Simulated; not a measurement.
# BeMoC4: what a guessed cell relaxes into

Where does this trial cell of BeMoC4 go when cell and atoms are let free?

Computed with an electronic-structure code (DFT PBE, scalar-relativistic, plane waves, PAW, unless a step's input says otherwise).

## (1) The starting structure

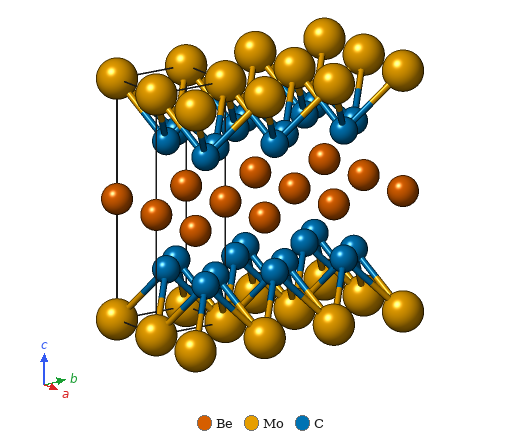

The starting structure, seen slightly off an axis (beryllium orange, molybdenum amber, carbon blue). 2×3×1 cells are drawn. Atoms on the faces are drawn again on the opposite ones.

As a file:

```cif
data_structure
_symmetry_space_group_name_H-M 'P 1'
_symmetry_Int_Tables_number 1
_cell_length_a 3.2212
_cell_length_b 3.2212
_cell_length_c 7.1525
_cell_angle_alpha 90.000
_cell_angle_beta 90.000
_cell_angle_gamma 120.000
_cell_volume 64.27
loop_
_atom_site_label
_atom_site_type_symbol
_atom_site_fract_x
_atom_site_fract_y
_atom_site_fract_z
_atom_site_occupancy
Be1 Be 0.00000 0.00000 0.50000 1
Mo1 Mo 0.00000 0.00000 0.00000 1
C1 C 0.66667 0.33333 0.23369 1
C2 C 0.33333 0.66667 0.76631 1
C3 C 0.33333 0.66667 0.23369 1
C4 C 0.66667 0.33333 0.76631 1
```

Recipe of the guess: species swapped into a database cell of MgAlB4 (P6/mmm, No. 191), with Be on the Mg sites, Mo on the Al sites and C on the B sites. Its size is a rough estimate.

## (2) Probe: one point on a coarse mesh

The input, input.yaml:

```yaml
crystal:
  lattice:
    - [3.22121021, 0.0, 0.0]
    - [-1.61060511, 2.78964988, 0.0]
    - [0.0, 0.0, 7.15245593]
  atoms:
    - { symbol: Be, position: [0.0, 0.0, 0.5] }
    - { symbol: Mo, position: [0.0, 0.0, 0.0] }
    - { symbol: C, position: [0.66666667, 0.33333333, 0.23369201] }
    - { symbol: C, position: [0.33333333, 0.66666667, 0.76630799] }
    - { symbol: C, position: [0.33333333, 0.66666667, 0.23369201] }
    - { symbol: C, position: [0.66666667, 0.33333333, 0.76630799] }
basis:
  ecutwfc: 420
kpoints:
  mp_grid: { grid: [6, 6, 4] }
hamiltonian:
  xc: pbe
scf:
  occupations: { method: gaussian, width: 0.1 }
  lower_state_search: "off"
output:
  forces: true
  stress: true
  eigenvalues: true
```

Started as:

```sh
$ dft run input.yaml --threads 1 --pin off --max-ram 2560MiB --backend cpu --events-out ev --progress --plain --runs-dir out
```

Standard output (excerpt; [...] marks lines left out):

```text
[...]
SCF converged after 6 iterations
Free energy (F): -6038.741082 eV
[...]
E sigma→0 (E₀):  -6038.734437 eV
Entropy (-TS):   -0.013289 eV (-2.215 meV/atom)
Fermi energy:    10.996086 eV
[...]
--- Forces (eV/Å), atoms counted from 1 ---
  atom   1  Be    -0.00000000     0.00000000     0.00000000
  atom   2  Mo    -0.00000000     0.00000000     0.00000000
  atom   3  C     -0.00000000     0.00000000     0.26184963
  atom   4  C      0.00000000    -0.00000000    -0.26184963
  atom   5  C      0.00000000    -0.00000000     0.26184963
  atom   6  C     -0.00000000     0.00000000    -0.26184963
[...]
--- Stress (GPa, compression-positive) ---
      -38.350027       0.000000      -0.000000
       -0.000000     -38.350027      -0.000000
       -0.000000      -0.000000     -22.348192
  P = ⅓ Tr σ = -33.0161 GPa (-330.161 kbar)
--- Band table (eV; the first three rows and the last of 21) ---
  k-point 0: bands = ["-50.7195", "-24.7597", "-24.6981", "-24.6981", "-5.2516", "-4.4153", "2.5246", "5.9780", "6.1387", "6.1387", "7.1236", "7.1236", "8.0863", "8.7498", "9.3034", "9.4896", "9.4896", "10.8823", "10.8823", "11.9556", "13.0641", "13.0641"]
[...]
```

It took 0.95 s on 1 thread of Intel Xeon 6975P-C (Granite Rapids), shared host; peak memory 0.38 GiB.

Read-out: pressure -33.0 GPa, largest force 0.26 eV/Å, gap on this mesh none (metal). A cheap, loose relaxation comes first.

## (3) A loose first relaxation

Edit input.yaml of step 2 so:

```diff
@@ -25 +25,6 @@
   eigenvalues: true
+relax:
+  adjacent_minimum: "off"
+  f_tol: 0.04
+  max_steps: 70
+  cell: { stress_tol: 0.4 }
```

Started as:

```sh
$ dft run input.yaml --threads 1 --pin off --max-ram 2560MiB --backend cpu --events-out ev --progress --plain --runs-dir out
```

Standard output:

```text
Warning: RAYON_NUM_THREADS=1 ignored (pool sized by the plan → 1); use --threads N
Engine: dft, x86_64-unknown-linux-gnu
Pseudopotentials: kind: paw
Pseudopotential: Be, paw, valence charge 2, recommended cutoff 420 eV (normal), Be.paw
Pseudopotential: Mo, paw, valence charge 14, recommended cutoff 420 eV (normal), Mo.paw
Pseudopotential: C, paw, valence charge 4, recommended cutoff 420 eV (normal), C.paw
Functional definition: PBE
  parameter kappa = 0.804
  parameter beta = 0.06672455060314922
  exchange = pbe_x(kappa = kappa, mu = beta*pi^2/3)
  correlation = pbe_c(beta = beta)
Crystal: 6 atoms, lattice volume = 64.272 Å³
Basis set: ecut = 420 eV, 1283 PW (Γ), exchange–correlation on 48×48×96 points (8 copies of the dense FFT grid, shifted against one another)
Bands: 22, of which v1, the nominal top of the filled ones, is band 16 counted from 1 (15 counted from 0)
Symmetry: 24 space group operations
Space group: P6/mmm (ITA 191), of the structure as read, at distance tolerance 4.0e-5 Å
k-points: 21 of 144
Non-local potential: Be, projectors of the file, l = 0: 2, l = 1: 2, l = 2: 1
Non-local potential: Mo, projectors of the file, l = 0: 3, l = 1: 2, l = 2: 2, l = 3: 1
Non-local potential: C, projectors of the file, l = 0: 2, l = 1: 2, l = 2: 1
PAW form: soft (Blöchl's): semilocal exchange-correlation on the pseudo side does not see the compensation charge
PAW one-centre angular grid: Be, 110 points (default); XC on 64 Gauss nodes
PAW one-centre angular grid: Mo, 590 points (default); XC on 64 Gauss nodes
PAW one-centre angular grid: C, 110 points (default); XC on 64 Gauss nodes
Initial density: superposition of atomic densities (neutral atoms: chi_scale 0, normalization atom), corrected by the library's trained network
Initial wavefunctions: pseudopotential atomic-orbital guess
Functional: x = pbe(κ = 0.804, μ = 0.2195149727645171), c = pbe(β = 0.06672455060314922)
SCF iter   1: F=—  HF=-6038.748587 eV  |F-HF|=—  |Δ(HF+E_count)|=         —  Δρ=7.93e-3  dr2=6.83e-2  ethr=1.77e-3  ⟨swp⟩=5.3  Hψ=2072  notcnv=0
preconditioner: auto → Resta (q_TF=auto, 2.429 Å⁻¹)  ε∞=8.9  [insulator: Δε(μ)=0.136 eV  Ē_g=8.063 eV  σ=0.100 eV  W_gap=0.65  n_scr=22 (ndim 8)  ℏωp=22.7 eV  f_vac=0.000  D(μ)=2.43/eV (n_scr^D=22)  ε∞_Penn≈8.9]
SCF iter   2: F=—  HF=-6038.742131 eV  |F-HF|=—  |Δ(HF+E_count)|=   6.46e-3  Δρ=3.61e-3  dr2=1.30e-2  ethr=2.13e-4  ⟨swp⟩=1.0  Hψ=630  notcnv=0
SCF iter   3: F=—  HF=-6038.741010 eV  |F-HF|=—  |Δ(HF+E_count)|=   1.12e-3  Δρ=7.23e-4  dr2=5.01e-4  ethr=4.05e-5  ⟨swp⟩=2.0  Hψ=522  notcnv=0
SCF iter   4: F=—  HF=-6038.741006 eV  |F-HF|=—  |Δ(HF+E_count)|=   4.09e-6  Δρ=1.39e-4  dr2=1.84e-5  ethr=1.56e-6  ⟨swp⟩=2.5  Hψ=667  notcnv=0
SCF iter   5: F=—  HF=-6038.741082 eV  |F-HF|=—  |Δ(HF+E_count)|=   7.61e-5  Δρ=3.10e-5  dr2=5.01e-7  ethr=5.74e-8  ⟨swp⟩=2.5  Hψ=650  notcnv=0
SCF iter   6: F=-6038.741082 eV  HF=-6038.741082 eV  |F-HF|=3.22e-9  |Δ(HF+E_count)|=   8.98e-8  Δρ=5.61e-6  dr2=2.56e-8  ethr=3.13e-10  ⟨swp⟩=7.0  Hψ=1934  notcnv=0
SCF 1 converged in 6 iterations: F = -6038.741082 eV  dr2 = 2.56e-8
relax step   1: F+E_penalty+E_count = -6038.74108169 eV  Δ(F+E_penalty+E_count) = +0.000e0 eV  max|allowed force component| = 2.618e-1 eV/Å  Δτ_max = 0.0000 Å  P = -33.016 GPa  Ω = 64.272 Å³  (6 SCF iters, dr2 threshold 1.00e-7 eV, accepted)
[... from here on, the SCF cycles and remarks between the steps are left out, and one step in 2 is shown ...]
relax step   2: F+E_penalty+E_count = -6040.50405787 eV  Δ(F+E_penalty+E_count) = -1.763e0 eV  max|allowed force component| = 6.952e-1 eV/Å  Δτ_max = 0.0601 Å  P = -25.973 GPa  Ω = 55.533 Å³  energy of the carried Pulay correction = +1.599e-2 eV  (6 SCF iters, dr2 threshold 6.00e-7 eV, accepted)
relax step   4: F+E_penalty+E_count = -6042.89250106 eV  Δ(F+E_penalty+E_count) = -1.094e0 eV  max|allowed force component| = 3.398e-1 eV/Å  Δτ_max = 0.0511 Å  P = -0.683 GPa  Ω = 45.371 Å³  energy of the carried Pulay correction = +3.780e-2 eV  (7 SCF iters, dr2 threshold 6.00e-7 eV, accepted)
relax step   6: F+E_penalty+E_count = -6045.00726987 eV  Δ(F+E_penalty+E_count) = -9.002e-1 eV  max|allowed force component| = 8.963e-3 eV/Å  Δτ_max = 0.0035 Å  P = +28.167 GPa  Ω = 43.515 Å³  energy of the carried Pulay correction = +4.223e-2 eV  (7 SCF iters, dr2 threshold 6.00e-7 eV, accepted)
relax step   8: F+E_penalty+E_count = -6046.15375036 eV  Δ(F+E_penalty+E_count) = -5.138e-1 eV  max|allowed force component| = 3.615e-2 eV/Å  Δτ_max = 0.0183 Å  P = +11.186 GPa  Ω = 47.435 Å³  energy of the carried Pulay correction = +3.305e-2 eV  (7 SCF iters, dr2 threshold 6.00e-7 eV, accepted)
relax step  10: F+E_penalty+E_count = -6046.77403860 eV  Δ(F+E_penalty+E_count) = -2.185e-1 eV  max|allowed force component| = 1.547e-1 eV/Å  Δτ_max = 0.0143 Å  P = +2.827 GPa  Ω = 50.732 Å³  energy of the carried Pulay correction = +2.581e-2 eV  (6 SCF iters, dr2 threshold 6.00e-7 eV, accepted)
relax step  12: F+E_penalty+E_count = -6046.85281144 eV  Δ(F+E_penalty+E_count) = -4.782e-3 eV  max|allowed force component| = 5.660e-2 eV/Å  Δτ_max = 0.0129 Å  P = -0.134 GPa  Ω = 52.448 Å³  energy of the carried Pulay correction = +2.221e-2 eV  (6 SCF iters, dr2 threshold 6.00e-7 eV, accepted)
relax step  14: F+E_penalty+E_count = -6046.85549502 eV  Δ(F+E_penalty+E_count) = +1.231e-4 eV  max|allowed force component| = 1.991e-3 eV/Å  Δτ_max = 0.0004 Å  P = -0.110 GPa  Ω = 52.525 Å³  energy of the carried Pulay correction = +2.205e-2 eV  (6 SCF iters, dr2 threshold 6.00e-7 eV, accepted)
relax step  16: F+E_penalty+E_count = -6047.22513594 eV  Δ(F+E_penalty+E_count) = -9.972e-2 eV  max|allowed force component| = 3.680e-2 eV/Å  Δτ_max = 0.0398 Å  P = +1.765 GPa  Ω = 54.442 Å³  energy of the carried Pulay correction = -5.279e-3 eV  (8 SCF iters, dr2 threshold 6.00e-7 eV, accepted)
relax step  18: F+E_penalty+E_count = -6047.38675231 eV  Δ(F+E_penalty+E_count) = -6.448e-2 eV  max|allowed force component| = 1.426e-2 eV/Å  Δτ_max = 0.0048 Å  P = +1.790 GPa  Ω = 57.309 Å³  energy of the carried Pulay correction = -1.322e-2 eV  (6 SCF iters, dr2 threshold 6.00e-7 eV, accepted)
relax step  20: F+E_penalty+E_count = -6047.48061744 eV  Δ(F+E_penalty+E_count) = -5.394e-2 eV  max|allowed force component| = 1.219e-1 eV/Å  Δτ_max = 0.0043 Å  P = +0.343 GPa  Ω = 60.721 Å³  energy of the carried Pulay correction = -2.202e-2 eV  (10 SCF iters, dr2 threshold 6.00e-7 eV, accepted)
relax step  22: F+E_penalty+E_count = -6047.69387765 eV  Δ(F+E_penalty+E_count) = -1.453e-1 eV  max|allowed force component| = 2.015e-1 eV/Å  Δτ_max = 0.0654 Å  P = +1.175 GPa  Ω = 63.362 Å³  energy of the carried Pulay correction = -2.891e-2 eV  (9 SCF iters, dr2 threshold 6.00e-7 eV, accepted)
relax step  24: F+E_penalty+E_count = -6047.33951906 eV  Δ(F+E_penalty+E_count) = +5.369e-1 eV  max|allowed force component| = 3.957e-1 eV/Å  Δτ_max = 0.1907 Å  P = +22.183 GPa  Ω = 61.616 Å³  energy of the carried Pulay correction = -2.632e-2 eV  (12 SCF iters, dr2 threshold 6.00e-7 eV, rejected (line search))
relax step  26: F+E_penalty+E_count = -6047.89899610 eV  Δ(F+E_penalty+E_count) = -3.347e-3 eV  max|allowed force component| = 2.161e-3 eV/Å  Δτ_max = 0.0028 Å  P = +0.191 GPa  Ω = 65.171 Å³  energy of the carried Pulay correction = -3.340e-2 eV  (9 SCF iters, dr2 threshold 6.00e-7 eV, accepted)
relax step  28: F+E_penalty+E_count = -6048.38979817 eV  Δ(F+E_penalty+E_count) = -9.609e-2 eV  max|allowed force component| = 2.036e-3 eV/Å  Δτ_max = 0.0013 Å  P = +3.873 GPa  Ω = 66.624 Å³  energy of the carried Pulay correction = -3.036e-3 eV  (8 SCF iters, dr2 threshold 6.00e-7 eV, accepted)
relax step  30: F+E_penalty+E_count = -6048.56087553 eV  Δ(F+E_penalty+E_count) = -7.256e-2 eV  max|allowed force component| = 9.215e-4 eV/Å  Δτ_max = 0.0027 Å  P = +1.897 GPa  Ω = 70.347 Å³  energy of the carried Pulay correction = -1.057e-2 eV  (7 SCF iters, dr2 threshold 6.00e-7 eV, accepted)
relax step  32: F+E_penalty+E_count = -6048.63872007 eV  Δ(F+E_penalty+E_count) = -2.797e-2 eV  max|allowed force component| = 3.509e-3 eV/Å  Δτ_max = 0.0002 Å  P = +0.541 GPa  Ω = 74.099 Å³  energy of the carried Pulay correction = -1.784e-2 eV  (8 SCF iters, dr2 threshold 6.00e-7 eV, accepted)
relax step  34: F+E_penalty+E_count = -6048.64603486 eV  Δ(F+E_penalty+E_count) = -8.548e-3 eV  max|allowed force component| = 3.790e-4 eV/Å  Δτ_max = 0.0577 Å  P = -0.068 GPa  Ω = 76.207 Å³  energy of the carried Pulay correction = -2.179e-2 eV  (10 SCF iters, dr2 threshold 1.01e-7 eV, accepted)
relax step  36: F+E_penalty+E_count = -6048.76012035 eV  Δ(F+E_penalty+E_count) = -2.261e-2 eV  max|allowed force component| = 1.726e-4 eV/Å  Δτ_max = 0.0018 Å  P = +0.817 GPa  Ω = 78.120 Å³  energy of the carried Pulay correction = -3.783e-3 eV  (8 SCF iters, dr2 threshold 6.00e-7 eV, accepted)
relax step  38: F+E_penalty+E_count = -6048.77651316 eV  Δ(F+E_penalty+E_count) = -3.814e-3 eV  max|allowed force component| = 5.963e-4 eV/Å  Δτ_max = 0.0027 Å  P = +0.171 GPa  Ω = 82.001 Å³  energy of the carried Pulay correction = -1.335e-2 eV  (6 SCF iters, dr2 threshold 6.00e-7 eV, accepted)
relax step  40: F+E_penalty+E_count = -6048.80166310 eV  Δ(F+E_penalty+E_count) = -2.688e-2 eV  max|allowed force component| = 3.999e-4 eV/Å  Δτ_max = 0.0000 Å  P = +0.178 GPa  Ω = 83.219 Å³  stress off target by 6.40e-1 GPa  SCF on the basis re-selected at this cell (its energy is not comparable with the rows above)  (5 SCF iters)
relax step  42: F+E_penalty+E_count = -6048.80241064 eV  Δ(F+E_penalty+E_count) = +1.316e-3 eV  max|allowed force component| = 1.605e-3 eV/Å  Δτ_max = 0.0299 Å  P = -0.035 GPa  Ω = 86.920 Å³  energy of the carried Pulay correction = -7.271e-3 eV  (10 SCF iters, accepted)
relax step  44: F+E_penalty+E_count = -6048.80067544 eV  Δ(F+E_penalty+E_count) = -1.773e-3 eV  max|allowed force component| = 1.948e-4 eV/Å  Δτ_max = 0.0246 Å  P = -0.006 GPa  Ω = 87.866 Å³  energy of the carried Pulay correction = -9.448e-3 eV  (9 SCF iters, accepted)
relax step  45: F+E_penalty+E_count = -6048.81321219 eV  Δ(F+E_penalty+E_count) = -1.254e-2 eV  max|allowed force component| = 3.094e-4 eV/Å  Δτ_max = 0.0000 Å  P = +0.053 GPa  Ω = 87.866 Å³  stress off target by 2.41e-1 GPa  SCF on the basis re-selected at this cell (its energy is not comparable with the rows above)  (5 SCF iters)
[... 1 line left out ...]
SCF converged after 5 iterations
Free energy (F): -6048.813212 eV
Harris-Foulkes:  -6048.813212 eV  (|F-HF|=3.84e-10)
Internal energy: -6048.793668 eV  (E = F + TS)
E sigma→0 (E₀):  -6048.803440 eV
Entropy (-TS):   -0.019544 eV (-3.257 meV/atom)
Fermi energy:    6.015022 eV
--- Per-component energies (eV) ---
  E_band       = -310.848187
  E_kinetic    = 821.563767
  E_local      = -5405.307460  (includes V_loc(G=0)·N_el)
  E_nonlocal   = 259.956957
  E_hartree    = 2334.925098
  E_xc         = -391.464323
  E_vxc        = -482.506282  (∫ρ·V_xc dr)
  E_paw        = -3659.338482  (= ΣΔE_a)
  E_vpaw       = -174.407456  (= ΣTr[D̂ρ^β])
  E_aug_tail   = 0.000062  (compensation charges beyond the density's cutoff)
  E_ewald      = -9.129288
  E_smearing   = -0.019544  (= −TS)
  E_closure    = -0.000000  (closes the sum)
  Σ components = -6048.813212   (vs F -6048.813212, Δ=0.00e0)
--- Forces (eV/Å), atoms counted from 1 ---
  atom   1  Be     0.00000000     0.00000000     0.00000000
  atom   2  Mo    -0.00000000    -0.00000000     0.00000000
  atom   3  C     -0.00000000     0.00000000    -0.00030936
  atom   4  C      0.00000000    -0.00000000     0.00030936
  atom   5  C      0.00000000    -0.00000000    -0.00030936
  atom   6  C     -0.00000000     0.00000000     0.00030936
  max |Σ_I F_I| component: 1.48e-16 eV/Å
--- Stress (GPa, compression-positive) ---
       -0.041265      -0.000000      -0.000000
       -0.000000      -0.041265       0.000000
       -0.000000       0.000000       0.241035
  P = ⅓ Tr σ = 0.0528 GPa (0.528 kbar)
--- Band table (eV; the first three rows and the last of 21) ---
  k-point 0: bands = ["-55.6911", "-29.6057", "-28.0525", "-28.0525", "-13.3876", "-13.3876", "-1.5977", "-1.5476", "0.1833", "0.2433", "2.9781", "2.9781", "2.9785", "2.9785", "3.3463", "4.6996", "4.6996", "5.2284", "6.2564", "9.4568", "9.4568", "10.8971"]
  k-point 1: bands = ["-55.6911", "-29.6057", "-28.0525", "-28.0525", "-13.3876", "-13.3876", "-1.5955", "-1.5498", "0.1879", "0.2392", "2.9782", "2.9782", "2.9784", "2.9784", "3.3430", "4.6996", "4.6996", "5.2487", "6.2308", "9.4568", "9.4568", "11.0365"]
  k-point 2: bands = ["-55.6911", "-29.6057", "-28.0525", "-28.0525", "-13.3876", "-13.3876", "-1.5931", "-1.5526", "0.1934", "0.2340", "2.9780", "2.9780", "2.9782", "2.9782", "3.3398", "4.6996", "4.6996", "5.2699", "6.2044", "9.4568", "9.4568", "11.2597"]
  k-point 20: bands = ["-54.9516", "-30.2466", "-30.2466", "-29.0058", "-6.5356", "-6.5356", "-6.5355", "-6.5355", "-4.4434", "-4.4433", "3.7392", "3.7392", "4.6711", "4.6711", "6.0071", "6.0071", "6.0217", "6.0217", "7.3685", "7.6554", "7.6554", "11.7285"]
--- Relaxed structure (40 steps of the walk, 39 accepted, 5 SCFs on fresh bases) ---
  F+E_penalty+E_count = -6048.81321219 eV   max|allowed force component| = 3.094e-4 eV/Å   (the final SCF, on the basis selected at the relaxed cell)
  cell:  # Å, volume = 87.8659 Å³
    - [2.47661057037978, 2.2194635911463493e-9, -2.7877729879154893e-33]
    - [-1.2383052871120017, 2.144807668120226, 2.2632274110685238e-33]
    - [-2.464553379658556e-33, 2.074205558307294e-33, 16.541476150255615]
  atoms:
    - { symbol: Be, position: [2.280789144227618e-31, 9.20751838936551e-33, 0.49999999999999983] }
    - { symbol: Mo, position: [2.2727565550049446e-31, -2.8022885124771886e-33, -1.7179588020897486e-19] }
    - { symbol: C, position: [0.6666666666666666, 0.3333333333333332, 0.2720771690884552] }
    - { symbol: C, position: [0.33333333333333326, 0.6666666666666665, 0.7279228309115447] }
    - { symbol: C, position: [0.33333333333333326, 0.6666666666666665, 0.2720771690884552] }
    - { symbol: C, position: [0.6666666666666666, 0.3333333333333332, 0.7279228309115447] }
```

It took 55 s on 1 thread of Intel Xeon 6975P-C (Granite Rapids), shared host; peak memory 0.43 GiB.

Step by step:

```csv
step,E - E(step 1) (eV/cell),largest force component (eV/Å),pressure (GPa),volume (Å³)
1,0.0000,0.2619,-33.02,64.27
2,-1.7630,0.6952,-25.97,55.53
3,-3.0574,0.7404,-16.43,49.48
4,-4.1514,0.3398,-0.68,45.37
5,-5.3660,0.0607,16.62,43.83
6,-6.2662,0.0090,28.17,43.51
7,-6.8989,0.2136,14.01,45.87
8,-7.4127,0.0362,11.19,47.43
9,-7.8144,0.0840,10.15,48.63
10,-8.0330,0.1547,2.83,50.73
11,-8.1069,0.0798,1.55,52.01
12,-8.1117,0.0566,-0.13,52.45
13,-8.1145,0.0031,0.50,52.39
14,-8.1144,0.0020,-0.11,52.53
15,-8.3843,0.0019,3.90,52.53
16,-8.4841,0.0368,1.77,54.44
17,-8.5812,0.0573,0.91,55.98
18,-8.6457,0.0143,1.79,57.31
19,-8.6856,0.0635,0.31,59.29
20,-8.7395,0.1219,0.34,60.72
21,-8.8075,0.1891,0.63,62.04
22,-8.9528,0.2015,1.18,63.36
23,-9.1353,0.0319,-3.65,65.66
24,-8.5984,0.3957,22.18,61.62
25,-9.1546,0.0083,-0.86,65.73
26,-9.1579,0.0022,0.19,65.17
27,-9.5526,0.0025,4.92,65.17
28,-9.6487,0.0020,3.87,66.62
29,-9.7472,0.0026,2.56,68.54
30,-9.8198,0.0009,1.90,70.35
31,-9.8697,0.0019,1.21,72.22
32,-9.8976,0.0035,0.54,74.10
33,-9.8964,0.0403,0.11,75.89
34,-9.9050,0.0004,-0.07,76.21
35,-9.9964,0.0013,1.14,76.21
36,-10.0190,0.0002,0.82,78.12
37,-10.0316,0.0003,0.42,80.08
38,-10.0354,0.0006,0.17,82.00
39,-10.0337,0.0004,0.03,83.22
40,-10.0606,0.0004,0.18,83.22
41,-10.0626,0.0011,0.08,85.07
42,-10.0613,0.0016,-0.03,86.92
43,-10.0578,0.0029,0.01,88.38
44,-10.0596,0.0002,-0.01,87.87
45,-10.0721,0.0003,0.05,87.87
```

Step 1 is the start. Steps 15, 27, 35, 40, 45 each repeat the geometry before them on a plane-wave basis chosen anew, so the energy can jump there without any move. Step 24 was tried and not accepted. The walk judges its steps with a correction for the finite basis (Pulay term) that this column leaves out, so accepted steps can climb here and lower ones be refused.

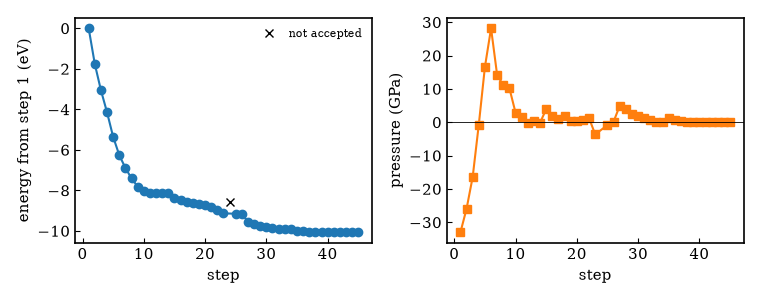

Energy and pressure along the relaxation.

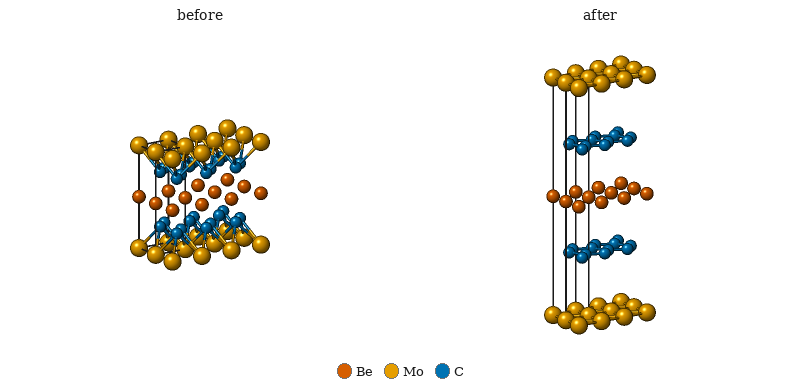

The structure before (left) and after (right) the relaxation, drawn at the same scale.

|  | before | after | change |
| --- | --- | --- | --- |
| a (Å) | 3.221 | 2.477 | -23.1 % |
| b (Å) | 3.221 | 2.477 | -23.1 % |
| c (Å) | 7.152 | 16.541 | +131.3 % |
| volume (Å³/atom) | 10.71 | 14.64 | +36.7 % |
| shortest distance (Å) | 1.860 | 1.430 | -23.1 % |
| space group (0.01 Å) | P6/mmm | P6/mmm | same |

The end holds layers, chains or molecules that no bond joins, and this functional has no dispersion term, so the space between them comes out too large.

The run keeps the 24 symmetry operations of the start, so it could not have lowered the symmetry.

[end of part 1 of 4]
